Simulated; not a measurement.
# Which settings matter for the resistivity of MgB2 (P6/mmm)

One setting at a time: how far do λ and ρ(300 K) of MgB2 (P6/mmm) move? The first relaxation steps of the session are not shown, so no cell shown is the starting entry, unless a step says so.

Program: an electronic-structure code. Level of theory: DFT PBE, scalar-relativistic, plane waves, PAW. Results are calculated unless marked as measured.

**Measured values to reproduce.**

“Identification and Characterization of Two Energy Gaps in Superconducting MgB2 by Specific-Heat Measurements” (2001, arxiv:cond-mat/0107072) reports for MgB2, by low-temperature specific heat in magnetic fields to 9 T (Mg11B2 powder reacted from 11B and Mg at 850 C under 50 bar argon): Sommerfeld coefficient γ (normal-state electronic coefficient per mol formula unit …) 2.6 ± 0.1 mJ/(mol K²).

### Step 1. The cell after earlier relaxation steps

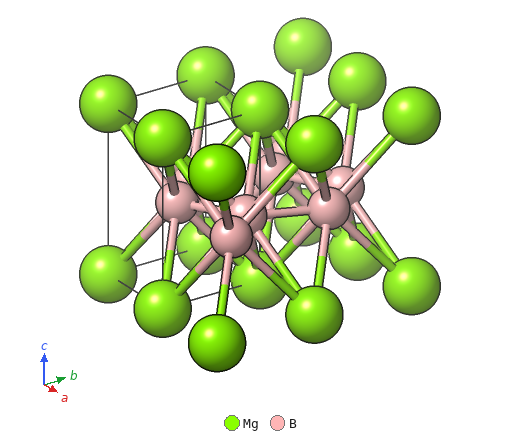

Start, viewed slightly off an axis; magnesium green, boron pink. 2×2×1 cells are drawn. Some periodic images of atoms are drawn too.

### Step 2. Tight relaxation

Phonons are second derivatives about the minimum, so the remaining forces must be small: the thresholds are tightened. Earlier relaxation steps are not shown.

Contents of input.yaml:

```yaml
crystal:
  lattice:
    - [3.0785362421, 0.0, 0.0]
    - [-1.539268121, 2.6660905921, 0.0]
    - [0.0, 0.0, 3.5138705568]
  atoms:
    - { symbol: Mg, position: [0.0, 0.0, 0.0] }
    - { symbol: B, position: [0.3333333333, 0.6666666667, 0.5] }
    - { symbol: B, position: [0.6666666667, 0.3333333333, 0.5] }
kpoints:
  mp_grid: { grid: [12, 12, 8] }
hamiltonian:
  xc: pbe
scf:
  occupations: { method: methfessel_paxton, width: 0.2 }
output:
  forces: true
  stress: true
  eigenvalues: true
relax:
  adjacent_minimum: "off"
  f_tol: 0.001
  max_steps: 60
  cell: { stress_tol: 0.01 }
```

Started as:

```sh
$ dft run input.yaml --threads 8 --pin off --max-ram 16384MiB --backend cpu --events-out ev --progress --plain --runs-dir out
```

Numbers of over 12 decimals in the logs are rounded to 6 here.

Output:

```text
[the first part of the log is left out]
  E_vxc        = -115.020620  (∫ρ·V_xc dr)
  E_paw        = -448.967936  (= ΣΔE_a)
  E_vpaw       = -32.083552  (= ΣTr[D̂ρ^β])
  E_aug_tail   = -0.000012  (compensation charges beyond the density's cutoff)
  E_ewald      = -1007.116559
  E_smearing   = -0.001444  (= −TS)
  E_closure    = 0.000000  (closes the sum)
  Σ components = -2236.021381   (vs F -2236.021381, Δ=0.00e0)
--- Forces (eV/Å), atoms counted from 1 ---
  atom   1  Mg     0.00000000    -0.00000000     0.00000000
  atom   2  B     -0.00000000     0.00000000     0.00000000
  atom   3  B      0.00000000     0.00000000     0.00000000
  max |Σ_I F_I| component: 3.70e-17 eV/Å
--- Stress (GPa, compression-positive) ---
       -0.006344      -0.000000       0.000000
       -0.000000      -0.006344       0.000000
        0.000000       0.000000       0.003835
  P = ⅓ Tr σ = -0.0030 GPa (-0.030 kbar)
--- Band table (eV; the first three rows and the last of 95) ---
  k-point 0: bands = ["-65.8624", "-32.6101", "-32.6101", "-32.5960", "-3.1469", "6.3656", "9.6691", "9.6691", "10.9792", "15.6325", "15.6325", "17.4352"]
  k-point 1: bands = ["-65.8624", "-32.6101", "-32.6101", "-32.5971", "-3.0114", "5.3965", "9.7206", "9.7206", "12.2651", "15.6768", "15.6768", "17.4116"]
  k-point 2: bands = ["-65.8623", "-32.6099", "-32.6099", "-32.5998", "-2.6319", "3.7750", "9.8503", "9.8503", "14.8264", "15.7894", "15.7894", "17.3551"]
  k-point 94: bands = ["-65.8583", "-32.6374", "-32.6374", "-32.5962", "2.9266", "2.9266", "4.1199", "7.2942", "7.2942", "12.9003", "20.9917", "21.2515"]
--- Relaxed structure (2 steps of the walk, 2 accepted, 1 SCFs on fresh bases) ---
  F+E_penalty+E_count = -2236.02138056 eV   max|allowed force component| = 1.172e-16 eV/Å   (the final SCF, on the basis selected at the relaxed cell)
  cell:  # Å, volume = 28.8426 Å³
    - [3.078295, -2.886522431692857e-11, 0.0]
    - [-1.539148, 2.665882, 0.0]
    - [0.0, 0.0, 3.514654]
  atoms:
    - { symbol: Mg, position: [0, 0, 0.0] }
    - { symbol: B, position: [0.333333, 0.666667, 0.500000] }
    - { symbol: B, position: [0.666667, 0.333333, 0.500000] }
```

It took 0.96 s on 8 threads of Arm Neoverse V2, shared host; peak memory 0.33 GiB; 5.4 s of CPU time.

Little changed from the start: no atom moved by 0.005 Å and no cell edge by 0.1 %.

This step gave:

| Property | Result |
| --- | --- |
| pressure | -0.002951 GPa |
| volume per atom | 9.614 Å³ |
| metallic on mesh | yes |
| gap on the k-mesh | 0 eV |

The largest force is now zero by symmetry and the largest stress component 0.0063 GPa, small enough for phonons.

### Step 3. Resistivity: k mesh 12×12×10

The k mesh carries the ground state and the response; it alone departs from the middle rung (q 3×3×2, k 9×9×6, scattering 12×12×12, Methfessel–Paxton 0.2 eV or Gaussian 0.15 eV for a magnet, default cutoff).

Contents of input.yaml:

```yaml
crystal:
  lattice:
    - [3.0782953774, 0.0, 0.0]
    - [-1.5391476887, 2.6658819972, 0.0]
    - [0.0, 0.0, 3.5146542114]
  atoms:
    - { symbol: Mg, position: [0.0, 0.0, 0.0] }
    - { symbol: B, position: [0.3333333333, 0.6666666667, 0.5] }
    - { symbol: B, position: [0.6666666667, 0.3333333333, 0.5] }
kpoints:
  mp_grid: { grid: [12, 12, 10] }
hamiltonian:
  xc: pbe
scf:
  occupations: { method: methfessel_paxton, width: 0.2 }
output:
  eigenvalues: true
phonons:
  method: dfpt
  qmesh: [3, 3, 2]
  temperatures: { t_max: 1000, t_step: 50 }
  qpath:
    path:
      - [[0.0, 0.0, 0.0], [0.5, 0.0, 0.0], [0.33333333, 0.33333333, 0.0], [0.0, 0.0, 0.0], [0.0, 0.0, 0.5], [0.5, 0.0, 0.5], [0.33333333, 0.33333333, 0.5], [0.0, 0.0, 0.5]]
      - [[0.5, 0.0, 0.5], [0.5, 0.0, 0.0]]
      - [[0.33333333, 0.33333333, 0.5], [0.33333333, 0.33333333, 0.0]]
    npoints: 10
  electrical_resistivity:
    mesh: [12, 12, 12]
    temperatures: [20.0, 50.0, 80.0, 100.0, 150.0, 200.0, 273.0, 300.0, 400.0, 500.0, 600.0, 800.0]
  superconductivity: { mesh: [12, 12, 12], eliashberg_equations: false }
```

Output:

```text
Warning: phonons: the dynamical matrix that this run interpolates holds no multipole term above the dipole-dipole one, and a site of this crystal is no centre of inversion, so its interpolated transverse optical and acoustic branches and sound speeds can stay off near Gamma, and the density of states and the thermodynamics with them. What a run solves at a wave vector of phonons.qpoints, Gamma apart, where the deck admits one, is free of this, and under fd what a larger phonons.supercell samples
[...]
Crystal: 3 atoms, lattice volume = 28.843 Å³
Basis set: ecut = 420 eV, 563 PW (Γ), exchange–correlation on 48×48×48 points (8 copies of the dense FFT grid, shifted against one another)
Bands: 12, of which v1, the nominal top of the filled ones, is band 8 counted from 1 (7 counted from 0)
Symmetry: 24 space group operations
k-points: 114 of 1440
[...]
SCF iter   1: F=—  HF=-2236.018347 eV  |F-HF|=—  |Δ(HF+E_count)|=         —  Δρ=1.24e-3  dr2=2.99e-4  ethr=1.77e-3  ⟨swp⟩=5.0  Hψ=7126  notcnv=0
[...]
SCF iter   9: F=-2236.019257 eV  HF=-2236.019257 eV  |F-HF|=9.09e-12  |Δ(HF+E_count)|=  5.59e-11  S|Δr|=    0.00e0  Δρ=2.19e-7  dr2=5.03e-12  ethr=1.00e-12  ⟨swp⟩=5.0  Hψ=5320  notcnv=0
SCF 1 converged in 9 iterations: F = -2236.019257 eV  dr2 = 5.03e-12
[...]
iter 1 solved again at ethr=4.57e-8 eV; its pass at ethr=3.10e-3 eV (dr2=7.31e-6 eV) is discarded
SCF iter   1: F=—  HF=-2236.019256 eV  |F-HF|=—  |Δ(HF+E_count)|=         —  Δρ=2.65e-7  dr2=8.98e-12  ethr=4.57e-8  ⟨swp⟩=3.2  Hψ=11327  notcnv=0
eigensolver tolerance schedule: the retry pair's looser diagonalisation over-reported the residual by 814742.79 of it (diagonalisation noise at an unbounded share of the residual, at the tolerance the schedule requests for it); recorded, not acted on — ethr = c·dr2/N_el stays at c = 1.0e-1
[...]
SCF iter   2: F=—  HF=-2236.019257 eV  |F-HF|=—  |Δ(HF+E_count)|=   7.59e-7  S|Δr|=    0.00e0  Δρ=2.78e-7  dr2=6.90e-12  ethr=1.00e-12  ⟨swp⟩=6.3  Hψ=6155  notcnv=0
SCF iter   3: F=-2236.019257 eV  HF=-2236.019257 eV  |F-HF|=5.46e-12  |Δ(HF+E_count)|=  5.91e-12  S|Δr|=    0.00e0  Δρ=1.80e-7  dr2=2.84e-12  ethr=1.00e-12  ⟨swp⟩=2.0  Hψ=2658  notcnv=0
SCF 2 converged in 3 iterations: F = -2236.019257 eV  dr2 = 2.84e-12
phonons: the bands overlap, so this run is a metal and interpolates without the dipole-dipole term. If the crystal is really an insulator or semiconductor, its LO-TO splitting is missing
NSCF: frozen V_eff on 114 k-points
[...]
DFPT response loops at q = (0, 0, 0) (fractional): preconditioner auto → Kerker (q_TF=auto, 2.473 Å⁻¹) (partly filled bands, converged f_vac=0.000); β = 1.00, the filter's whole step (`scf.mixing.beta` (0.50) is not read by the response loops under this deck's `scf.mixing.preconditioner`; to damp them name `kerker` or `kerker_dos`, under which they read `scf.mixing.beta`, and type it under 1.00, their step now; both keys bind the ground state too); Broyden in place of MSR1
[...]
SCF iter   1: F=—  HF=-2236.018347 eV  |F-HF|=—  |Δ(HF+E_count)|=         —  Δρ=1.24e-3  dr2=2.99e-4  ethr=1.77e-3  ⟨swp⟩=5.0  Hψ=7126  notcnv=0
[...]
SCF iter   9: F=-2236.019257 eV  HF=-2236.019257 eV  |F-HF|=9.09e-12  |Δ(HF+E_count)|=  5.59e-11  S|Δr|=    0.00e0  Δρ=2.19e-7  dr2=5.06e-12  ethr=1.00e-12  ⟨swp⟩=3.0  Hψ=3060  notcnv=0
SCF 3 converged in 9 iterations: F = -2236.019257 eV  dr2 = 5.06e-12
[...]
SCF converged after 9 iterations
Stability not checked: this state was not tested for a lower state beside it, because cold or Methfessel-Paxton smearing, or corrected tetrahedra, fill the levels in a way that the test cannot read (fill_not_monotonic; see scf.lower_state_search)
Free energy (F): -2236.019257 eV
[...]
Internal energy: -2236.019390 eV  (E = F + TS)
E sigma→0 (E₀):  -2236.019290 eV
Entropy (-TS):   0.000133 eV (0.044 meV/atom)
Fermi energy:    9.264053 eV
[...]
--- Band table (eV; the first three rows and the last of 114) ---
  k-point 0: bands = [... 4 lower, -3.1547, 6.3609, 9.6550, 9.6550, 10.9816, 15.6220, 15.6220, 17.4294]
  k-point 1: bands = [... 4 lower, -3.0677, 5.6922, 9.6883, 9.6883, 11.8533, 15.6506, 15.6506, 17.4142]
  k-point 2: bands = [... 4 lower, -2.8168, 4.4178, 9.7780, 9.7780, 13.7332, 15.7281, 15.7281, 17.3744]
  k-point 113: bands = [... 4 lower, 2.9143, 2.9143, 4.1073, 7.2952, 7.2952, 12.9042, 20.9810, 21.2389]
--- Phonons (Γ-DFPT): 4 representative perturbations + reference (Σ response iterations 15) ---
  ASR residual: 2.372e-4 → 0.000e0 eV/Å²; symmetrization residual: 1.622e-7 eV/Å²
  ASR residual per site (eV/Å²): 2.37e-4 4.03e-5 4.03e-5
  Γ frequencies (cm⁻¹): 0.00 0.00 0.00 334.63 334.63 399.34 555.98 555.98 687.63
--- Phonons (arbitrary-q DFPT): 6 irreducible q on the 3×3×2 mesh ---
  q = [0.0000, 0.0000, 0.0000] (star 1, of the zone-centre solve; hermiticity 2.93e-8, symmetrization 1.15e-13): -0.00 -0.00 -0.00 334.63 334.63 399.34 555.98 555.98 687.63
  q = [0.0000, 0.0000, -0.5000] (star 1, 4 solved perturbations in 744 linear systems a pass and spin channel, the states on 258 of 1440 k-point pairs; hermiticity 1.72e-10, symmetrization 5.69e-11): 226.07 226.07 230.52 230.52 315.12 382.29 483.72 483.72 630.75
  q = [0.0000, 0.3333, 0.0000] (star 6, 6 solved perturbations on 468 of 1440 k-point pairs; hermiticity 1.34e-8, symmetrization 3.60e-14): 219.23 232.27 308.55 372.79 431.30 596.10 619.63 719.60 773.84
[...]
sum rule: each row above includes the acoustic sum rule's correction from the zone centre's row sums; it moved no ω² by more than (1.63 cm⁻¹)²
  mesh force constants: q→R imaginary residual 0.00e0; ASR residual 2.372e-4 → 0.000e0 eV/Å²; symmetrization residual 6.958e-15 eV/Å²
  interpolated dispersion: 93 rows × 9 modes
  density of states and harmonic sums: on the 24×24×18 q-mesh, interpolated from the force constants of a 3×3×2 supercell (no non-analytic term)
  largest difference from the sums on the solved wave vectors: F 2.48e-2 eV, S 3.92e-5 and C_V 1.43e-5 eV/K
  zero-point energy: 0.264747 eV/cell   skipped modes (ω ≤ 0): 3   left out of the sums: 3.22e-5 of the cell's modes: C_V's classical limit lies that fraction below 3 k_B per atom; for a crystal, a wire or a layer, F and S can be off by more, and a phonons.interpolated_qmesh denser along its periods is the remedy for the sampling
--- Electrical resistivity: potentials and phonons of a 3×3×2 supercell ---
  scattering by harmonic phonons alone, with no dipole-dipole term; scattering by other electrons, impurities, surfaces and spin disorder is left out, and so is spin–orbit coupling
  the resistivity is that of a variational response, whose dependence on the energy is improved iteratively
  at the Fermi level of each mesh (of a tensor a third of its trace):
           mesh   spin    states/(eV spin)  plasma energy (eV)         λ      λ_tr    ħω_log (meV)
       12×12×12                     0.3445              7.1029    0.5711    0.4722          61.403
          6×6×6                     0.3067              7.0227    0.4449    0.3801          62.059
          3×3×3                     8.0023              6.5898   48.5229   10.2848          68.759
  resistivity on the deck's mesh, µΩ·cm:
     T (K)       trace/3  mesh converged            xx            yy            zz    lowest order   relaxation time
     20.00     5.0804e-5              no     4.2806e-5     4.2807e-5     6.6798e-5       2.4347e-4         1.1972e-4
     50.00     1.0160e-2              no     9.8480e-3     9.8480e-3     1.0784e-2       1.7840e-2         1.4555e-2
     80.00     8.6228e-2              no     8.4517e-2     8.4517e-2     8.9649e-2       1.2745e-1         1.0611e-1
    100.00     2.1033e-1              no     2.0682e-1     2.0682e-1     2.1737e-1       2.9743e-1         2.4918e-1
    150.00     8.8346e-1              no     8.7580e-1     8.7580e-1     8.9878e-1        1.1799e0          1.0021e0
    200.00      2.1093e0              no      2.1039e0      2.1039e0      2.1202e0        2.6761e0          2.3268e0
    273.00      4.6452e0              no      4.6701e0      4.6701e0      4.5954e0        5.5125e0          4.9656e0
    300.00      5.7179e0              no      5.7630e0      5.7630e0      5.6276e0        6.6553e0          6.0582e0
    400.00      9.9024e0              no      1.0048e1      1.0048e1      9.6111e0        1.1003e1          1.0264e1
    500.00      1.4099e1              no      1.4357e1      1.4357e1      1.3582e1        1.5330e1          1.4451e1
    600.00      1.8180e1              no      1.8548e1      1.8548e1      1.7444e1        1.9563e1          1.8526e1
    800.00      2.6015e1              no      2.6585e1      2.6585e1      2.4875e1        2.7768e1          2.6369e1
  mean free path at 20 K (of a tensor a third of its trace): 4160045 nm by what each carries, 1873822 by the Fermi surface alone
  Hall coefficient in a weak field at 20 K (a third of the trace): -3.056e-10 m³/C (how far it moves between the two finest meshes is not known); by each state's relaxation time: -4.883e-10 m³/C; by a constant relaxation time: 1.657e-11 m³/C
[...]
the resistivity times a path that all electrons share, by the Fermi surface of the deck's mesh alone (a third of the trace): 9.319e-16 Ω·m²
  not converged in the mesh (λ; λ_tr; the resistivity at 20 K by 85.20 %; the resistivity at 50 K by 32.35 %; the resistivity at 80 K by 21.71 %; the resistivity at 100 K by 20.54 %; the resistivity at 150 K by 21.51 %; the resistivity at 200 K by 22.38 %; the resistivity at 273 K by 22.60 %; the resistivity at 300 K by 22.54 %; the resistivity at 400 K by 22.18 %; the resistivity at 500 K by 21.80 %; the resistivity [...]
  vibrations of 18 cells: unjudged by the run; compare a larger repeat
  the changes of the potential over all sites missed a rigid shift's by 0.00 % (the site terms' by 0.10 %)
  between the force constants' wavevectors the phonons are obtained by Fourier interpolation alone: along a vector of fewer than three repeats the shortest translation of the supercell is 7.029 Å, and under 7.500 Å the phonon self-energy is left out by default: enlarge phonons.supercell (under dfpt, phonons.qmesh)
--- Superconductivity: potentials and phonons of a 3×3×2 supercell ---
  pairing by harmonic phonons, in the closed forms alone; spin fluctuations are left out, and so is spin–orbit coupling
           mesh         λ    ħω_log (meV)  μ* declared at (meV)
       12×12×12    0.5711          61.403               67.684
          6×6×6    0.4449          62.059               68.804
          3×3×3   48.5229          68.759               68.823
  λ by the species' shares of the modes' patterns: Mg 0.0764, B 0.4947
  transition temperature on the deck's mesh (K), isotropic and anisotropic, restricted to the Fermi surface (FSR) and over the full bandwidth (FBW), and the last with the density of states resolved in a narrower window:
        μ*   McMillan   Allen–Dynes      iso. FSR      iso. FBW    aniso. FSR    aniso. FBW  narrow window
      0.08     17.389        17.877             -             -             -             -              -
      0.10     13.963        14.320             -             -             -             -              -
      0.12     10.890        11.146             -             -             -             -              -
      0.13      9.495         9.709             -             -             -             -              -
      0.14      8.199         8.376             -             -             -             -              -
      0.16      5.911         6.029             -             -             -             -              -
      0.20      2.574         2.619             -             -             -             -              -
  not judged without the Eliashberg equations: between neighbouring meshes, the two finest first, λ moves by 22.10 % and 10806.05 %
  vibrations of 18 cells: unjudged by the run; compare a larger repeat
[...]
```

Run time: 46 s. Hardware: 8 threads; peak memory 0.72 GiB; 5.4 min of CPU time.

The column dr2 measures how far the density is from self-consistency, as an energy; F and HF (Harris–Foulkes) agree once it is small.

Numbers from this step:

- zero point energy: 0.2647 eV/cell
- share of imaginary modes in the plain interpolation between solved wavevectors: 0
- highest frequency, solved or plainly interpolated: 816.5 cm⁻¹
- Debye temperature (second moment): 952 K
- resistivity at 300 K: 5.718 μΩ cm, mean of the axes
- coupling constant λ: 0.5711
- density of states at the Fermi level: 0.3445 states/eV a spin and cell
- log mean phonon energy ħω_log: 61.4 meV
- transport coupling constant λ_tr: 0.5094, 0.5094, 0.3978 (xx, yy, zz)
- Drude plasma energy: 7.227, 7.227, 6.849 eV (xx, yy, zz)
- resistivity times mean free path: 8.558, 8.558, 10.84 × 10⁻¹⁶ Ω m² (xx, yy, zz)
- second-moment phonon energy ħω₂: 67.68 meV

Solved on the 3×3×2 mesh alone; all other wavevectors are interpolated. The phonon branches at the labelled points (cm⁻¹):

```tsv
point	branch 1	branch 2	branch 3	branch 4	branch 5	branch 6	branch 7	branch 8	branch 9
Γ	0	0	0	335	335	399	556	556	688
M	252	262	332	422	486	528	720	740	780
K	267	294	294	438	438	649	697	697	761
Γ	0	0	0	335	335	399	556	556	688
A	226	226	230	230	315	382	484	484	631
L	259	275	308	484	495	542	744	752	797
H	271	300	300	489	489	653	698	698	733
A	226	226	230	230	315	382	484	484	631
jump to L	259	275	308	484	495	542	744	752	797
M	252	262	332	422	486	528	720	740	780
jump to H	271	300	300	489	489	653	698	698	733
K	267	294	294	438	438	649	697	697	761
```

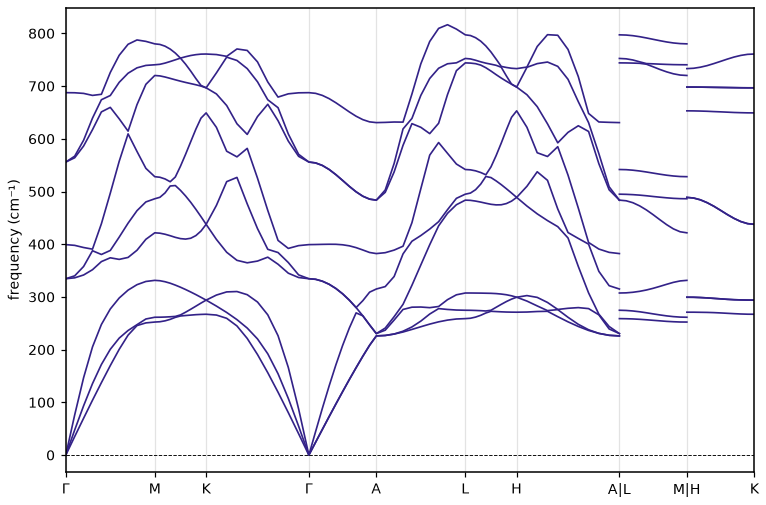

Phonon branches along the path.

The Eliashberg function α²F has structure finer than the step of the table below, so its rows give means over 5 meV, whole bins alone (the curve runs from 0.395 to 101 meV). Peaks (meV: height): α²F 50.9: 0.265, 70.7: 0.661, 92.0: 1.19; α²F tr 92.0: 1.67.

The Eliashberg function α²F by phonon energy; means over each step:

```tsv
phonon energy (meV)	α²F	α²F tr
5	1.3e-4	4.7e-5
10	0.00211	7.6e-4
15	0.00666	0.00339
20	0.0130	0.00920
25	0.0219	0.0174
30	0.0448	0.0387
35	0.0965	0.0929
40	0.0669	0.0526
45	0.0812	0.0590
50	0.215	0.182
55	0.216	0.185
60	0.128	0.114
65	0.362	0.250
70	0.611	0.338
75	0.499	0.322
80	0.455	0.394
85	0.277	0.306
90	0.448	0.579
95	0.173	0.206
```

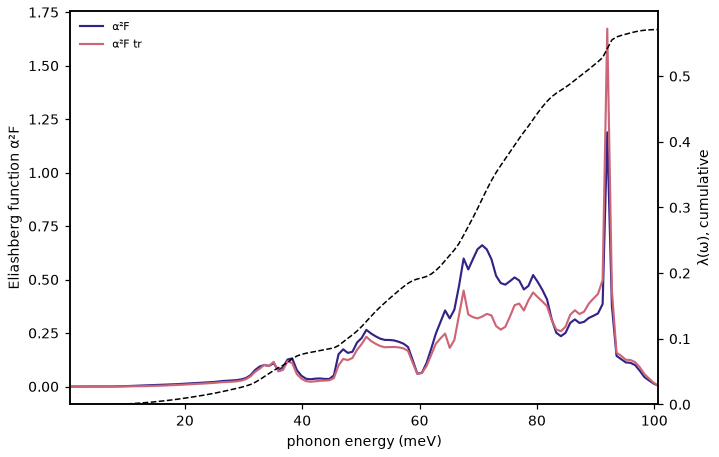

Eliashberg function α²F against phonon energy. The dashed line is the running λ.

Phonon-limited, linearised Boltzmann equation on a 12x12x12 mesh. The resistivity by temperature; values in μΩ cm:

```tsv
temperature (K)	along x	along z
20	4.3e-5	6.7e-5
50	0.00985	0.0108
80	0.0845	0.0896
100	0.207	0.217
150	0.876	0.899
200	2.10	2.12
273	4.67	4.59
300	5.76	5.63
400	10.1	9.61
500	14.4	13.6
600	18.6	17.4
800	26.6	24.9
```

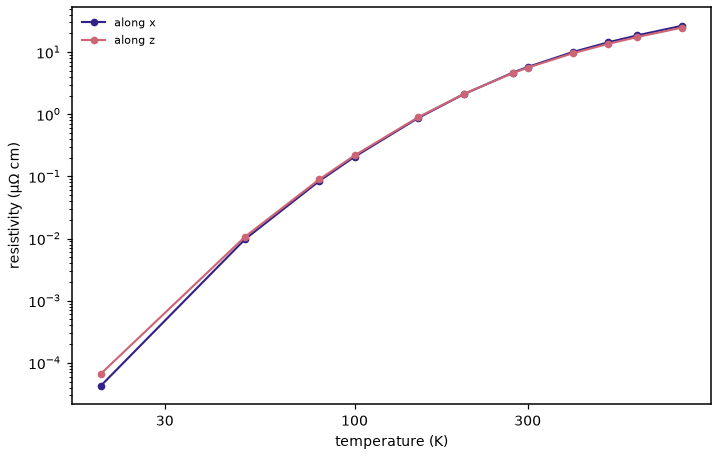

Resistivity against temperature.

Resistivity, by row:

```tsv
T (K)	ρ_xx (μΩ cm)	ρ_yy	ρ_zz	ρ by Ziman's lowest order, mean	ρ by relaxation times, mean	within 2 % of the coarser mesh
20	4.28e-5	4.28e-5	6.68e-5	2.44e-4	1.20e-4	no
50	0.009848	0.009848	0.01078	0.01784	0.01455	no
80	0.08452	0.08452	0.08965	0.1274	0.1061	no
100	0.2068	0.2068	0.2174	0.2974	0.2492	no
150	0.8758	0.8758	0.8988	1.18	1.002	no
200	2.104	2.104	2.12	2.676	2.327	no
273	4.67	4.67	4.595	5.513	4.966	no
300	5.763	5.763	5.628	6.655	6.058	no
400	10.05	10.05	9.611	11	10.26	no
500	14.36	14.36	13.58	15.33	14.45	no
600	18.55	18.55	17.44	19.56	18.53	no
800	26.58	26.58	24.87	27.77	26.37	no
```

(Part 1 of 7 ends here.)

[Logs are printed without paths, hosts, clocks, repeated set-up lines and the standing remarks that a program may print on its own settings, such as how far it seeks lower states.]

[Hosts, paths, dates, database ids (printed as entryN), source tags and the programs' standing remarks are cut or masked in the printed files.]
